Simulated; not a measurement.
**CH3InO: single points with varied inputs**

Aim: run CH3InO under a spread of inputs, and see what each costs and gives.

The runs use an electronic-structure code, Gaussian basis; the settings change from run to run.

### 1 The geometry

The structure was relaxed beforehand with PBE0-D4 in a triple-zeta def2 set. In takes a core potential in def2 sets; no spin-orbit term is included.

SMILES `O=[CH][InH2]`, 6 atoms, charge 0, spin multiplicity 1.

Atoms are counted from 1 here; the program's logs count them from 0.

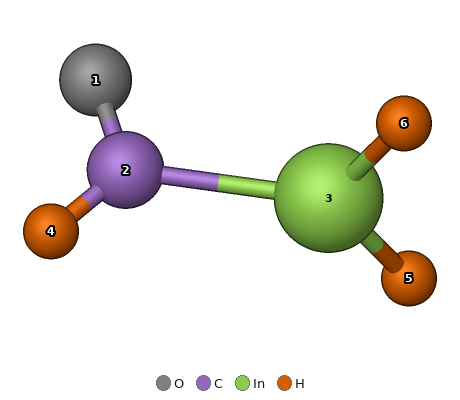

The structure; oxygen grey, carbon purple, indium green, hydrogen orange; atoms are numbered from 1 in the order of the file.

### 2 wB97X-V/def2-SVPD

This run has atoms shaken by 0.15 Å, a point charge of 2.00 e beside it.

in.yaml

```yaml
crystal:
  periodic: [false, false, false]
  atoms:
    - {symbol: O, position_ang: [-0.897549, -1.320748, 0.677043]}
    - {symbol: C, position_ang: [-0.255909, -0.975405, 0.009081]}
    - {symbol: In, position_ang: [0.288845, 0.770922, 0.052994]}
    - {symbol: H, position_ang: [0.777084, -1.942972, -0.531318]}
    - {symbol: H, position_ang: [-0.258925, 1.960325, -1.535106]}
    - {symbol: H, position_ang: [0.936641, 1.810780, 1.480401]}
basis:
  gaussian: {orbitals: def2-SVPD, point_charges: [{charge: 2.00, position_ang: [5.831, 0.851, 0.962]}]}
hamiltonian: {xc: {name: wB97X-V}}
output: {forces: true}
```

The run is started by

```console
$ dft run in.yaml --threads 2 --pin off --events-out ev --progress --plain --max-ram 4352MiB
```

The program printed:

```text
Functional definition: wB97X-V
  name "wB97X-V"
  cite "Mardirossian & Head-Gordon, Phys. Chem. Chem. Phys. 16, 9904 (2014) doi:10.1039/C3CP54374A"
  cite "Becke, J. Chem. Phys. 107, 8554 (1997) doi:10.1063/1.475007"
  cite "Vydrov & Van Voorhis, J. Chem. Phys. 133, 244103 (2010) doi:10.1063/1.3521275"
  parameter omega = 0.3/bohr
  parameter cx = 0.167
  parameter cx1 = 0.603
  parameter cx2 = 1.194
  parameter css0 = 0.556
  parameter css1 = -0.257
  parameter cos0 = 1.219
  parameter cos1 = -1.850
  parameter b = 6.0
  parameter c = 0.01
  exchange = spin_sum(e_x_unif_sr(omega)*poly(b97_u_x, 1 - cx, cx1, cx2)) + cx*exact_x_sr(omega) + exact_x_lr(omega)
  correlation = spin_sum(e_c_pw_same_spin*poly(b97_u_same, css0, css1))
      + integral(e_c_pw_opposite_spin*poly(b97_u_opposite, cos0, cos1)) + vv10(b, c)
1088 factors; integrals over basis functions are off by at most 8.1e-4 eV
356 factors; integrals over basis functions are off by at most 1.5e-5 eV
mean field evaluation 1: about -8291.7186 eV, gradient 3.8e1 eV
mean field evaluation 2: about -8291.6350 eV, gradient 4.2e1 eV
mean field evaluation 4: about -8294.4796 eV, gradient 1.4e0 eV
mean field evaluation 8: about -8294.5581 eV, gradient 4.7e-2 eV
mean field evaluation 16: about -8294.5582 eV, gradient 7.2e-4 eV
mean field -8294.55817631 eV, -304.8193907260 hartree, gradient 5.8e-5 eV, S^2 0.000000; 0 other end points of the search recorded, 0 dependent functions left out
the calculation of the forces begins
reference -8294.55817355 eV, -304.8193906244 hartree; 19, 19 occupied and 80, 80 virtual orbitals, 1088 factors
Total energy: -8294.55817355 eV, -304.8193906244 hartree
Atom 0 at    -0.897549    -1.320748     0.677043 Å, force   -25.509417   -14.352906    24.692420 eV/Å
Atom 1 at    -0.255909    -0.975405     0.009081 Å, force    24.314242     4.226277   -23.910021 eV/Å
Atom 2 at     0.288845     0.770922     0.052994 Å, force     1.496640    11.151810    -1.700008 eV/Å
Atom 3 at     0.777084    -1.942972    -0.531318 Å, force    -1.240457     1.179603     0.194300 eV/Å
Atom 4 at    -0.258925     1.960325    -1.535106 Å, force     0.892831    -1.177130     1.698719 eV/Å
Atom 5 at     0.936641     1.810780     1.480401 Å, force     0.085682    -1.054226    -1.004794 eV/Å
Dipole moment:    -0.421787    -0.020860     0.104284 e Å
```

It took 8 s on 2 threads of Arm Neoverse V1, shared host.

Largest force 38.294 eV/Å, dipole 2.09 D.

### 3 revPBE0/x2c-TZVPPall

This run has a point charge of 1.00 e beside it, D3(BJ) dispersion.

in.yaml

```yaml
crystal:
  periodic: [false, false, false]
  atoms:
    - {symbol: O, position_ang: [-1.097135, -1.592568, 0.489660]}
    - {symbol: C, position_ang: [-0.088079, -1.197468, -0.037351]}
    - {symbol: In, position_ang: [0.190752, 0.999428, -0.038729]}
    - {symbol: H, position_ang: [0.618281, -1.944198, -0.477165]}
    - {symbol: H, position_ang: [-0.513566, 1.926303, -1.310262]}
    - {symbol: H, position_ang: [0.931848, 1.744503, 1.327849]}
basis:
  gaussian: {orbitals: x2c-TZVPPall, point_charges: [{charge: 1.00, position_ang: [5.686, -0.730, -0.650]}]}
hamiltonian: {xc: {name: revPBE0}, dispersion: d3bj}
output: {forces: true}
```

The command is unchanged.

The program printed:

```text
Functional definition: revPBE0
  name "revPBE0"
  cite "Zhang & Yang, Phys. Rev. Lett. 80, 890 (1998) doi:10.1103/PhysRevLett.80.890"
  cite "Adamo & Barone, J. Chem. Phys. 110, 6158 (1999) doi:10.1063/1.478522"
  cite "Perdew, Burke & Ernzerhof, Phys. Rev. Lett. 77, 3865 (1996) doi:10.1103/PhysRevLett.77.3865"
  parameter a = 0.25
  parameter kappa = 1.245
  parameter beta = 0.06672455060314922
  exchange = (1 - a)*pbe_x(kappa = kappa, mu = beta*pi^2/3) + a*exact_x
  correlation = pbe_c(beta = beta)
1190 factors; their error is unknown
mean field evaluation 1: about -163155.9123 eV, gradient 4.3e1 eV
mean field evaluation 2: about -163122.6255 eV, gradient 1.2e2 eV
mean field evaluation 4: about -163159.5267 eV, gradient 9.2e0 eV
mean field evaluation 8: about -163159.7085 eV, gradient 1.6e-1 eV
mean field evaluation 16: about -163160.0973 eV, gradient 5.6e-4 eV
mean field -163160.09733219 eV, -5996.0229830719 hartree, gradient 3.7e-5 eV, S^2 0.000000; 0 other end points of the search recorded, 0 dependent functions left out
the calculation of the forces begins
reference -163160.09737276 eV, -5996.0229845629 hartree; 33, 33 occupied and 131, 131 virtual orbitals, 1190 factors
Total energy: -163160.28228358 eV, -5996.0297799101 hartree
Relativity: scalar
Atom 0 at    -1.097135    -1.592568     0.489660 Å, force     0.086033     0.058247    -0.040089 eV/Å
Atom 1 at    -0.088079    -1.197468    -0.037351 Å, force    -0.000455    -0.112726     0.050320 eV/Å
Atom 2 at     0.190752     0.999428    -0.038729 Å, force    -0.324845     0.176589    -0.021633 eV/Å
Atom 3 at     0.618281    -1.944198    -0.477165 Å, force     0.000272    -0.112819    -0.039726 eV/Å
Atom 4 at    -0.513566     1.926303    -1.310262 Å, force     0.037925    -0.001303    -0.015707 eV/Å
Atom 5 at     0.931848     1.744503     1.327849 Å, force     0.147219     0.007634     0.049129 eV/Å
Dipole moment:     0.210721     0.183511    -0.180637 e Å
```

Wall time 4.4 s (2 threads of Arm Neoverse V1, shared host); peak memory 0.39 GiB.

Largest force 0.370 eV/Å, dipole 1.60 D.

### 4 PBE0-DH/def2-TZVPP

Options: a grid of angular degree 47.

Edit in.yaml of step 3 so:

```diff
@@ -10,4 +10,3 @@
 basis:
-  gaussian: {orbitals: x2c-TZVPPall, point_charges: [{charge: 1.00, position_ang: [5.686, -0.730, -0.650]}]}
-hamiltonian: {xc: {name: revPBE0}, dispersion: d3bj}
-output: {forces: true}
+  gaussian: {orbitals: def2-TZVPP, final_grid: {core_spheres: 20, valence_spheres: 16, degree: 47}}
+hamiltonian: {xc: {name: PBE0-DH}}
```

Same command.

The program printed:

```text
Functional definition: PBE0-DH
  name "PBE0-DH"
  cite "Brémond & Adamo, J. Chem. Phys. 135, 024106 (2011) doi:10.1063/1.3604569"
  cite "Perdew, Burke & Ernzerhof, Phys. Rev. Lett. 77, 3865 (1996) doi:10.1103/PhysRevLett.77.3865"
  parameter a = 1/2
  parameter c = 1/8
  exchange = (1 - a)*pbe_x + a*exact_x
  correlation = (1 - c)*pbe_c + c*(mp2_os + mp2_ss)
1116 factors; integrals over basis functions are off by at most 8.9e-4 eV
mean field evaluation 1: about -8294.6864 eV, gradient 3.9e1 eV
mean field evaluation 2: about -8294.7480 eV, gradient 3.9e1 eV
mean field evaluation 4: about -8297.6603 eV, gradient 7.2e0 eV
mean field evaluation 8: about -8297.7709 eV, gradient 4.1e-1 eV
mean field evaluation 16: about -8297.7716 eV, gradient 2.8e-4 eV
mean field -8297.77160483 eV, -304.9374820460 hartree, gradient 3.2e-6 eV, S^2 0.000000; 0 other end points of the search recorded, 0 dependent functions left out
6 core orbitals not correlated: weight in the atoms' cores, before any rotation towards them, 1.000 or more for the frozen orbitals, at most 0.000 for the correlated occupied ones
reference -8297.77162858 eV, -304.9374829188 hartree; 13, 13 occupied and 135, 135 virtual orbitals, 1116 factors
second order -22.68587122 eV of doubles, -0.00000000 eV of singles
Total energy: -8300.60736249 eV, -305.0416942176 hartree
```

Wall time 5.5 s (2 threads of Arm Neoverse V1, shared host).

### 5 r2SCANh/x2c-TZVPPall

Set apart from the defaults: multiplicity 3, D3(BJ) dispersion, relativity set to none, the search for lower states set to off.

Edit in.yaml of step 4 so:

```diff
@@ -10,3 +10,6 @@
 basis:
-  gaussian: {orbitals: def2-TZVPP, final_grid: {core_spheres: 20, valence_spheres: 16, degree: 47}}
-hamiltonian: {xc: {name: PBE0-DH}}
+  gaussian: {orbitals: x2c-TZVPPall}
+magnetization: {spin_polarized: true, initial_magnetization: 2}
+hamiltonian: {xc: {name: r2SCANh}, dispersion: d3bj, pseudopotentials: {relativity: none}}
+scf: {lower_state_search: off}
+output: {forces: true}
```

Same command.

The program printed:

```text
Warning: the engine holds no damping parameters fitted to this dispersion correction and functional, so the run takes those fitted to r2scanh beside the three-body term, which d3bj leaves out (hamiltonian.dispersion, under Limitations)
Functional definition: r2SCANh
  name "r2SCANh"
  cite "Bursch, Neugebauer, Ehlert & Grimme, J. Chem. Phys. 156, 134105 (2022) doi:10.1063/5.0086040"
  cite "Furness, Kaplan, Ning, Perdew & Sun, J. Phys. Chem. Lett. 11, 8208 (2020) doi:10.1021/acs.jpclett.0c02405"
  cite "Furness, Kaplan, Ning, Perdew & Sun, J. Phys. Chem. Lett. 11, 9248 (2020) doi:10.1021/acs.jpclett.0c03077"
  parent r2scan
  parameter a = 0.1
  parameter k0 = 0.174
  parameter k1 = 0.065
  parameter a1 = 4.9479
  exchange = (1 - a)*r2scan_x(k0 = k0, k1 = k1, a1 = a1) + a*exact_x
  correlation = r2scan_c
these checks for a lower state are left out or cut short: stability, starts, cluster_reference, orbital_swaps, neighbouring_geometries, increment
1138 factors; their error is unknown
mean field evaluation 1: about -156510.4376 eV, gradient 3.4e1 eV
mean field evaluation 2: about -156487.7945 eV, gradient 7.5e1 eV
mean field evaluation 4: about -156515.2522 eV, gradient 8.8e0 eV
mean field evaluation 8: about -156515.5569 eV, gradient 1.3e-1 eV
mean field evaluation 16: about -156515.7244 eV, gradient 7.3e-4 eV
mean field -156515.72440220 eV, -5751.8467816123 hartree, gradient 3.6e-6 eV, S^2 2.011785; 0 other end points of the search recorded, 0 dependent functions left out
the calculation of the forces begins
reference -156515.72441636 eV, -5751.8467821328 hartree; 34, 32 occupied and 130, 132 virtual orbitals, 1138 factors
WARN: the results are in doubt because the basis set is contracted for relativity, which is off
Total energy: -156515.74930825 eV, -5751.8476968931 hartree
Atom 0 at    -1.097135    -1.592568     0.489660 Å, force    -3.595064    -0.842371     1.922431 eV/Å
Atom 1 at    -0.088079    -1.197468    -0.037351 Å, force     5.035758     8.387511    -2.193936 eV/Å
Atom 2 at     0.190752     0.999428    -0.038729 Å, force    -1.093124    -5.267527     0.237231 eV/Å
Atom 3 at     0.618281    -1.944198    -0.477165 Å, force    -0.260425     0.597588     0.184279 eV/Å
Atom 4 at    -0.513566     1.926303    -1.310262 Å, force     0.932141    -1.560534     1.702027 eV/Å
Atom 5 at     0.931848     1.744503     1.327849 Å, force    -1.019285    -1.314667    -1.852032 eV/Å
Dipole moment:     0.357532     0.281030    -0.177286 e Å
In doubt: the basis set is contracted for relativity, which is off
Checks for a lower state left out: stability, starts, cluster_reference, orbital_swaps, neighbouring_geometries, increment
```

Run time: 8.5 s. Hardware: 2 threads of Arm Neoverse V1, shared host; peak memory 0.47 GiB.

Largest force 10.026 eV/Å, dipole 2.34 D, ⟨S²⟩ 2.012. The log holds a warning on this run.

### 6 B3LYP5/ANO-RCC-VTZP

Edit in.yaml of step 5 so:

```diff
@@ -10,6 +10,4 @@
 basis:
-  gaussian: {orbitals: x2c-TZVPPall}
-magnetization: {spin_polarized: true, initial_magnetization: 2}
-hamiltonian: {xc: {name: r2SCANh}, dispersion: d3bj, pseudopotentials: {relativity: none}}
-scf: {lower_state_search: off}
+  gaussian: {orbitals: ANO-RCC-VTZP}
+hamiltonian: {xc: {name: B3LYP5}}
 output: {forces: true}
```

The command is unchanged.

The program printed:

```text
Functional definition: B3LYP5
  name "B3LYP5"
  cite "Stephens, Devlin, Chabalowski & Frisch, J. Phys. Chem. 98, 11623 (1994) doi:10.1021/j100096a001"
  cite "Becke, Phys. Rev. A 38, 3098 (1988) doi:10.1103/PhysRevA.38.3098"
  cite "Lee, Yang & Parr, Phys. Rev. B 37, 785 (1988) doi:10.1103/PhysRevB.37.785"
  cite "Vosko, Wilk & Nusair, Can. J. Phys. 58, 1200 (1980) doi:10.1139/p80-159"
  parameter a0 = 0.2
  parameter ax = 0.72
  parameter ac = 0.81
  exchange = (1 - a0 - ax)*slater_x + ax*b88_x + a0*exact_x
  correlation = (1 - ac)*vwn5_c + ac*lyp_c
1339 factors; their error is unknown
mean field evaluation 1: about -163152.3314 eV, gradient 5.0e1 eV
mean field evaluation 2: about -163102.3105 eV, gradient 1.4e2 eV
mean field evaluation 4: about -163157.0150 eV, gradient 1.1e1 eV
mean field evaluation 8: about -163157.2934 eV, gradient 2.1e-1 eV
mean field evaluation 16: about -163157.3764 eV, gradient 6.3e-4 eV
mean field -163157.37637105 eV, -5995.9229895943 hartree, gradient 3.2e-5 eV, S^2 0.000000; 0 other end points of the search recorded, 0 dependent functions left out
the calculation of the forces begins
reference -163157.37669679 eV, -5995.9230015651 hartree; 33, 33 occupied and 137, 137 virtual orbitals, 1339 factors
Total energy: -163157.37669679 eV, -5995.9230015651 hartree
Relativity: scalar
Atom 0 at    -1.097135    -1.592568     0.489660 Å, force    -0.253573    -0.130564     0.130226 eV/Å
Atom 1 at    -0.088079    -1.197468    -0.037351 Å, force     0.247022    -0.154731    -0.146422 eV/Å
Atom 2 at     0.190752     0.999428    -0.038729 Å, force     0.059281     0.181974    -0.020014 eV/Å
Atom 3 at     0.618281    -1.944198    -0.477165 Å, force    -0.041128     0.031212     0.024848 eV/Å
Atom 4 at    -0.513566     1.926303    -1.310262 Å, force    -0.037614     0.040071    -0.052307 eV/Å
Atom 5 at     0.931848     1.744503     1.327849 Å, force     0.026011     0.032037     0.063669 eV/Å
Dipole moment:     0.396958     0.169665    -0.206278 e Å
```

Run time: 11 s. Hardware: 2 threads of Arm Neoverse V1, shared host; peak memory 0.53 GiB.

Largest force 0.326 eV/Å, dipole 2.30 D.

(Continued in part 2 of 2.)
